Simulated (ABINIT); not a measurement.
## Run report: HfN, elastic calculation (part 1 of 3)

The run: elastic calculation of HfN (2 atoms in the cell). Method and program: Kohn-Sham DFT of a periodic cell, PBEsol, PseudoDojo NC SR PBEsol v0.4.1 standard, no spin polarisation (ABINIT 10.8.3).

The structure derives from a Materials Project entry.

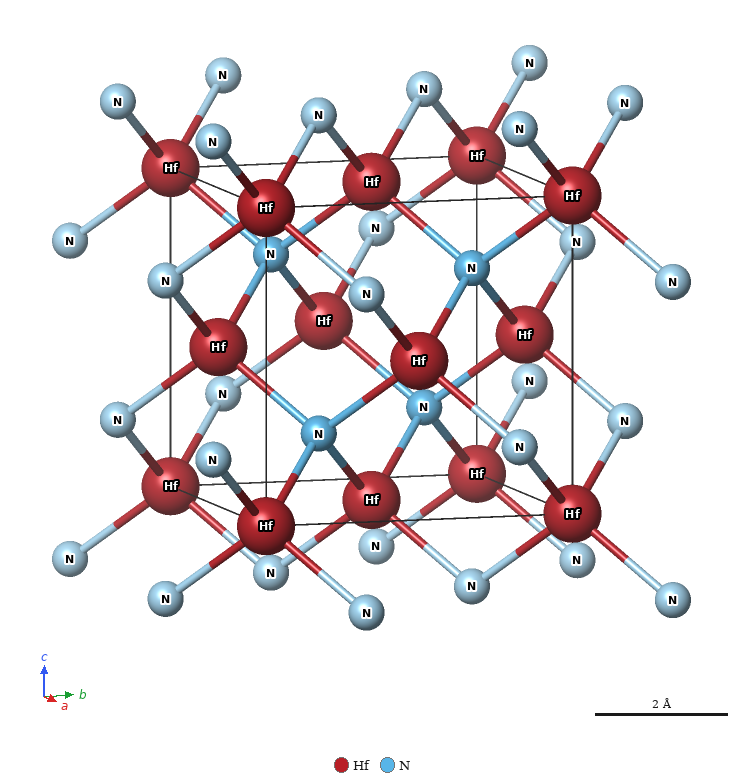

*The input geometry (ball-and-stick view of the cell 4 times as large as that of the calculation, set on its symmetry axes, seen slightly off an axis; neighbours outside the cell are drawn fainter). An atom can appear more than once, as a periodic image.*

## Input
```
# Datasets
ndtset 2

# Pseudopotentials
pp_dirpath "./"
pseudos "Hf.upf, N.upf"

# Structure
acell 3*1.0 Angstrom
rprim
     0.0000000000     2.4314736100     2.4314736100
     2.4314736100     0.0000000000     2.4314736100
     2.4314736100     2.4314736100     0.0000000000
ntypat 2
znucl 72 7
natom 2
typat 1 2
chkprim 0
chksymtnons 0
tolsym 1.0e-6
xred
            0.0            0.0            0.0
            1/4            1/4            1/4

# Plane-wave basis
ecut 42.0
ecutsm 0.5

# k points
ngkpt 4 4 4
nshiftk 4
shiftk
     0.5000000000     0.5000000000     0.5000000000
     0.5000000000     0.0000000000     0.0000000000
     0.0000000000     0.5000000000     0.0000000000
     0.0000000000     0.0000000000     0.5000000000

# Exchange and correlation
ixc -116133

# Bands and occupations
nband 17
occopt 3
tsmear 0.00183747

# SCF cycle
nstep 80

# Output
prteig 0
prtebands 0
prtwf 0
prtden 0
prtpot 0

# Dataset 1: ground state
kptopt1 1
tolvrs1 1.0e-15
prtwf1 1
tolwfr1 1.0e-14
nbdbuf1 4
nline1 6

# Dataset 2: response at q = 0 to atomic displacements, strain
rfphon2 1
rfstrs2 3
rfatpol2 1 2
rfdir2 1 1 1
getwfk2 1
kptopt2 2
nqpt2 1
qpt2 0.0 0.0 0.0
tolvrs2 1.0e-10
```

## File mrgddb.in
```
merged_DDB
HfN
2
runo_DS1_DDB
runo_DS2_DDB
```

## File anaddb.abi
```
ddb_filepath "merged_DDB"
output_file "anaddb.abo"
outdata_prefix "ana"
asr 1
chneut 0
dipdip 0
dieflag 0
enunit 0
elaflag 3
instrflag 1
eivec 1
nph1l 1
qph1l 0.0 0.0 0.0 1.0
```

Run on 4 threads of Arm Neoverse V2, 112 GiB of memory available, shared host.

Run as:
```bash
mpirun --bind-to none -np 4 abinit run.abi > log 2>&1
mrgddb < mrgddb.in > mrgddb.log 2>&1
anaddb anaddb.abi > anaddb.log 2>&1
```

## What the program printed
```
.Version 10.8.3 of ABINIT
 DATASET    1 : space group F-4 3 m (#216); Bravais cF (face-center cubic)
================================================================================
 Values of the parameters that define the memory need for DATASET  1.
     intxc =       0    ionmov =       0      iscf =       7    lmnmax =       8
     lnmax =       8     mgfft =      40  mpssoang =       4    mqgrid =    3001
     natom =       2  nloc_mem =       1    nspden =       1   nspinor =       1
    nsppol =       1      nsym =      24    n1xccc =    2501    ntypat =       2
    occopt =       3   xclevel =       2
       mpw =        2550          nfft =       64000          nkpt =          10
================================================================================
================================================================================

 DATASET    2 : space group F-4 3 m (#216); Bravais cF (face-center cubic)
================================================================================
 Values of the parameters that define the memory need for DATASET  2 (RF).
     intxc =       0      iscf =       7    lmnmax =       8     lnmax =       8
     mgfft =      40  mpssoang =       4    mqgrid =    3001     natom =       2
  nloc_mem =       1    nspden =       1   nspinor =       1    nsppol =       1
      nsym =      24    n1xccc =    2501    ntypat =       2    occopt =       3
   xclevel =       2
      nfft =       64000          nkpt =         128
================================================================================
================================================================================

--------------------------------------------------------------------------------
------------- Echo of variables that govern the present computation ------------
--------------------------------------------------------------------------------
 -outvars: echo values of preprocessed input variables --------
            acell      1.8897261259E+00  1.8897261259E+00  1.8897261259E+00 Bohr
              amu      1.78490000E+02  1.40067400E+01
          chkprim           0
      chksymtnons           0
             ecut      4.20000000E+01 Hartree
           ecutsm      5.00000000E-01 Hartree
           getwfk1          0
           getwfk2          1
              ixc     -116133
           jdtset        1    2
                       outvar_i_n : Printing only first  50 k-points.
           kptopt1          1
           kptopt2          2
         kptrlatt        4   -4    4     -4    4    4     -4   -4    4
          kptrlen      3.67585536E+01
            natom           2
            nband1         17
            nband2         17
           nbdbuf1          4
           nbdbuf2          2
           ndtset           2
            ngfft          40      40      40
             nkpt1         10
             nkpt2        128
            nline1          6
            nline2          4
             nqpt1          0
             nqpt2          1
            nstep          80
             nsym          24
           ntypat           2
                       prtocc : prtvol=0, do not print more k-points.
           occopt           3
        optdriver1          0
        optdriver2          1
           prtden           0
        prtebands           0
           prteig           0
            prtwf1          1
            prtwf2          0
           rfphon1          0
           rfphon2          1
           rfstrs1          0
           rfstrs2          3
            rprim      0.0000000000E+00  2.4314736100E+00  2.4314736100E+00
                       2.4314736100E+00  0.0000000000E+00  2.4314736100E+00
                       2.4314736100E+00  2.4314736100E+00  0.0000000000E+00
           shiftk      5.00000000E-01  5.00000000E-01  5.00000000E-01
          spgroup         216
           tolsym      1.00000000E-06
           tolvrs1     1.00000000E-15
           tolvrs2     1.00000000E-10
           tolwfr1     1.00000000E-14
           tolwfr2     0.00000000E+00
           tsmear      1.83747000E-03 Hartree
            typat      1  2
                       outvars : Printing only first  50 k-points.
           xangst      0.0000000000E+00  0.0000000000E+00  0.0000000000E+00
                       1.2157368050E+00  1.2157368050E+00  1.2157368050E+00
            xcart      0.0000000000E+00  0.0000000000E+00  0.0000000000E+00
                       2.2974096026E+00  2.2974096026E+00  2.2974096026E+00
             xred      0.0000000000E+00  0.0000000000E+00  0.0000000000E+00
                       2.5000000000E-01  2.5000000000E-01  2.5000000000E-01
            znucl       72.00000    7.00000

================================================================================

 chkinp: Checking input parameters for consistency, jdtset=   1.

 chkinp: Checking input parameters for consistency, jdtset=   2.

================================================================================
== DATASET  1 ==================================================================

--- !DatasetInfo
iteration_state: {dtset: 1, }
dimensions: {natom: 2, nkpt: 10, mband: 17, nsppol: 1, nspinor: 1, nspden: 1, mpw: 2550, }
cutoff_energies: {ecut:  42.0, pawecutdg:  -1.0, }
electrons: {nelect:   1.70000000E+01, charge:   0.00000000E+00, occopt:   3.00000000E+00, tsmear:   1.83747000E-03, }
meta: {optdriver: 0, ionmov: 0, optcell: 0, iscf: 7, paral_kgb: 0, }
...

 Real(R)+Recip(G) space primitive vectors, cartesian coordinates (Bohr,Bohr^-1):
 R(1)=  0.0000000  4.5948192  4.5948192  G(1)= -0.1088182  0.1088182  0.1088182
 R(2)=  4.5948192  0.0000000  4.5948192  G(2)=  0.1088182 -0.1088182  0.1088182
 R(3)=  4.5948192  4.5948192  0.0000000  G(3)=  0.1088182  0.1088182 -0.1088182
 Unit cell volume ucvol=  1.9401499E+02 bohr^3
 Angles (23,13,12)=  6.00000000E+01  6.00000000E+01  6.00000000E+01 degrees

 getcut: wavevector=  0.0000  0.0000  0.0000  ngfft=  40  40  40
         ecut(hartree)=     42.000   => boxcut(ratio)=   2.11002

--- Pseudopotential description ------------------------------------------------
- pspini: atom type   1  psp file is ./Hf.upf
  72.00000  12.00000  180301                  znucl, zion, pspdat
12 -116133 3 -1 1656                          pspcod,pspxc,lmax,lloc,mmax
     nproj     2     2     2     2

- pspini: atom type   2  psp file is ./N.upf
   7.00000   5.00000  180301                  znucl, zion, pspdat
12 -116133 1 -1 1058                          pspcod,pspxc,lmax,lloc,mmax
     nproj     2     2     0     0

   4.63350171E+02                                ecore*ucvol(ha*bohr**3)
--------------------------------------------------------------------------------

================================================================================

--- !BeginCycle
iteration_state: {dtset: 1, }
solver: {iscf: 7, nstep: 80, nline: 6, wfoptalg: 0, }
tolerances: {tolwfr: 1.00E-14, tolvrs: 1.00E-15, }
...

     iter   Etot(hartree)      deltaE(h)  residm     vres2
 ETOT  1  -66.609592132004    -6.661E+01 3.655E-02 1.223E+03
 ETOT  2  -66.474395047287     1.352E-01 2.184E-05 1.994E+03
 ETOT  3  -66.831957530858    -3.576E-01 6.149E-03 7.617E+00
 ETOT  4  -66.833374659969    -1.417E-03 1.764E-05 9.622E-02
 ETOT  5  -66.833393083901    -1.842E-05 6.057E-07 1.415E-02
 ETOT  6  -66.833395807828    -2.724E-06 5.423E-08 2.427E-04
 ETOT  7  -66.833395846057    -3.823E-08 6.654E-10 1.112E-05
 ETOT  8  -66.833395848321    -2.264E-09 5.373E-11 8.104E-08
 ETOT  9  -66.833395848338    -1.712E-11 2.606E-13 8.689E-10
 ETOT 10  -66.833395848338     3.979E-13 9.879E-15 1.010E-11
 ETOT 11  -66.833395848338    -5.684E-14 8.719E-15 1.092E-12
 ETOT 12  -66.833395848340    -1.975E-12 8.496E-15 2.418E-14
 ETOT 13  -66.833395848339     5.826E-13 8.443E-15 1.158E-15
 ETOT 14  -66.833395848337     1.720E-12 8.429E-15 2.170E-18

 At SCF step   14  max residual=  8.43E-15 < tolwfr=  1.00E-14 AND vres2   =  2.17E-18 < tolvrs=  1.00E-15 =>converged.

 Cartesian components of stress tensor (hartree/bohr^3)
  sigma(1 1)= -7.23537948E-06  sigma(3 2)=  0.00000000E+00
  sigma(2 2)= -7.23537948E-06  sigma(3 1)=  0.00000000E+00
  sigma(3 3)= -7.23537948E-06  sigma(2 1)=  0.00000000E+00

--- !ResultsGS
iteration_state: {dtset: 1, }
comment   : Summary of ground state results
lattice_vectors:
- [  0.0000000,   4.5948192,   4.5948192, ]
- [  4.5948192,   0.0000000,   4.5948192, ]
- [  4.5948192,   4.5948192,   0.0000000, ]
lattice_lengths: [   6.49806,    6.49806,    6.49806, ]
lattice_angles: [ 60.000,  60.000,  60.000, ] # degrees, (23, 13, 12)
lattice_volume:   1.9401499E+02
convergence: {deltae:  1.720E-12, res2:  2.170E-18, residm:  8.429E-15, diffor: null, }
etotal    :  -6.68333958E+01
entropy   :   0.00000000E+00
fermie    :   3.85828007E-01
cartesian_stress_tensor: # hartree/bohr^3
- [ -7.23537948E-06,   0.00000000E+00,   0.00000000E+00, ]
- [  0.00000000E+00,  -7.23537948E-06,   0.00000000E+00, ]
- [  0.00000000E+00,   0.00000000E+00,  -7.23537948E-06, ]
pressure_GPa:   2.1287E-01
xred      :
- [  0.0000E+00,   0.0000E+00,   0.0000E+00, Hf]
- [  2.5000E-01,   2.5000E-01,   2.5000E-01,  N]
cartesian_forces: # hartree/bohr
- [ -7.32522082E-30,  -7.32522082E-30,   2.19756624E-29, ]
- [  7.32522082E-30,   7.32522082E-30,  -2.19756624E-29, ]
force_length_stats: {min:   2.42950090E-29, max:   2.42950090E-29, mean:   2.42950090E-29, }
...

 Integrated electronic density in atomic spheres:
 ------------------------------------------------
 Atom  Sphere_radius  Integrated_density
    1        2.00000          8.44488701
    2        2.00000          5.26217468
================================================================================

 ----iterations are completed or convergence reached----

 Mean square residual over all n,k,spin=   38.622E-16; max=  84.289E-16
 reduced coordinates (array xred) for    2 atoms
       0.000000000000      0.000000000000      0.000000000000
       0.250000000000      0.250000000000      0.250000000000
 rms dE/dt=  9.5199E-29; max dE/dt=  1.3463E-28; dE/dt below (all hartree)
    1       0.000000000000      0.000000000000      0.000000000000
    2       0.000000000000      0.000000000000     -0.000000000000

 cartesian coordinates (angstrom) at end:
    1      0.00000000000000     0.00000000000000     0.00000000000000
    2      1.21573680500000     1.21573680500000     1.21573680500000

 cartesian forces (hartree/bohr) at end:
    1     -0.00000000000000    -0.00000000000000     0.00000000000000
    2      0.00000000000000     0.00000000000000    -0.00000000000000
 frms,max,avg= 1.4026730E-29 2.1975662E-29   0.000E+00  0.000E+00  0.000E+00 h/b

 cartesian forces (eV/Angstrom) at end:
    1     -0.00000000000000    -0.00000000000000     0.00000000000000
    2      0.00000000000000     0.00000000000000    -0.00000000000000
 frms,max,avg= 7.2128345E-28 1.1300340E-27   0.000E+00  0.000E+00  0.000E+00 e/A
 length scales=  1.889726125908  1.889726125908  1.889726125908 bohr
              =  1.000000000000  1.000000000000  1.000000000000 angstroms
 Fermi (or HOMO) energy (hartree) =   0.38583   Average Vxc (hartree)=  -0.43822
 Eigenvalues (hartree) for nkpt=  10  k points:
 kpt#   1, nband= 17, wtk=  0.09375, kpt= -0.1250 -0.2500  0.0000 (reduced coord)
  -1.91293   -0.76646   -0.76018   -0.75997   -0.19447    0.14388    0.18943    0.19139
   0.40573    0.44335    0.47502    0.60397    0.63117    0.65202    0.74518    0.85432
   0.89522
      occupation numbers for kpt#   1
   2.00000    2.00000    2.00000    2.00000    2.00000    2.00000    2.00000    2.00000
   0.00004    0.00000    0.00000    0.00000    0.00000    0.00000    0.00000    0.00000
   0.00000
 prteigrs : prtvol=0 or 1, do not print more k-points.

--- !EnergyTerms
iteration_state     : {dtset: 1, }
comment             : Components of total free energy in Hartree
kinetic             :  2.15605451433096E+01
hartree             :  9.86884577587067E+00
xc                  : -1.72179397744954E+01
Ewald energy        : -4.73943569928217E+01
psp_core            :  2.38821844995326E+00
local_psp           : -3.76806533819190E+01
non_local_psp       :  1.64217383431381E+00
internal            : -6.68331669457887E+01
'-kT*entropy'       : -2.28902548537381E-04
total_energy        : -6.68333958483372E+01
total_energy_eV     : -1.81862934855965E+03
band_energy         : -7.29007968304876E+00
...

 Cartesian components of stress tensor (hartree/bohr^3)
  sigma(1 1)= -7.23537948E-06  sigma(3 2)=  0.00000000E+00
  sigma(2 2)= -7.23537948E-06  sigma(3 1)=  0.00000000E+00
  sigma(3 3)= -7.23537948E-06  sigma(2 1)=  0.00000000E+00

-Cartesian components of stress tensor (GPa)         [Pressure=  2.1287E-01 GPa]
- sigma(1 1)= -2.12872214E-01  sigma(3 2)=  0.00000000E+00
- sigma(2 2)= -2.12872214E-01  sigma(3 1)=  0.00000000E+00
- sigma(3 3)= -2.12872214E-01  sigma(2 1)=  0.00000000E+00

================================================================================
== DATASET  2 ==================================================================

--- !DatasetInfo
iteration_state: {dtset: 2, }
dimensions: {natom: 2, nkpt: 128, mband: 17, nsppol: 1, nspinor: 1, nspden: 1, mpw: 2550, }
cutoff_energies: {ecut:  42.0, pawecutdg:  -1.0, }
electrons: {nelect:   1.70000000E+01, charge:   0.00000000E+00, occopt:   3.00000000E+00, tsmear:   1.83747000E-03, }
meta: {optdriver: 1, rfphon: 1, rfstrs: 3, }
...

 mkfilename : getwfk/=0, take file _WFK from output of DATASET   1.

 Real(R)+Recip(G) space primitive vectors, cartesian coordinates (Bohr,Bohr^-1):
 R(1)=  0.0000000  4.5948192  4.5948192  G(1)= -0.1088182  0.1088182  0.1088182
 R(2)=  4.5948192  0.0000000  4.5948192  G(2)=  0.1088182 -0.1088182  0.1088182
 R(3)=  4.5948192  4.5948192  0.0000000  G(3)=  0.1088182  0.1088182 -0.1088182
 Unit cell volume ucvol=  1.9401499E+02 bohr^3
 Angles (23,13,12)=  6.00000000E+01  6.00000000E+01  6.00000000E+01 degrees
 setup1 : take into account q-point for computing boxcut.

 getcut: wavevector=  0.0000  0.0000  0.0000  ngfft=  40  40  40
         ecut(hartree)=     42.000   => boxcut(ratio)=   2.11002
--------------------------------------------------------------------------------

 symkchk : k-point set has full space-group symmetry.

 ==>  initialize data related to q vector <==

 The list of irreducible perturbations for this q vector is:
    1)    idir= 1    ipert=   1
    2)    idir= 1    ipert=   2
    3)    idir= 1    ipert=   5
    4)    idir= 2    ipert=   5
    5)    idir= 3    ipert=   5
    6)    idir= 1    ipert=   6
    7)    idir= 2    ipert=   6
    8)    idir= 3    ipert=   6

================================================================================

 The perturbation idir=   2  ipert=   1 is
 symmetric of a previously calculated perturbation.
 So, its SCF calculation is not needed.

 The perturbation idir=   3  ipert=   1 is
 symmetric of a previously calculated perturbation.
 So, its SCF calculation is not needed.

 The perturbation idir=   2  ipert=   2 is
 symmetric of a previously calculated perturbation.
 So, its SCF calculation is not needed.
```

Time and hardware: the PBEsol elastic-constant run behind this (2 atoms in its input) took 2.2 min on 4 MPI ranks of Arm Neoverse V2. The machine was shared, so the time is rough.
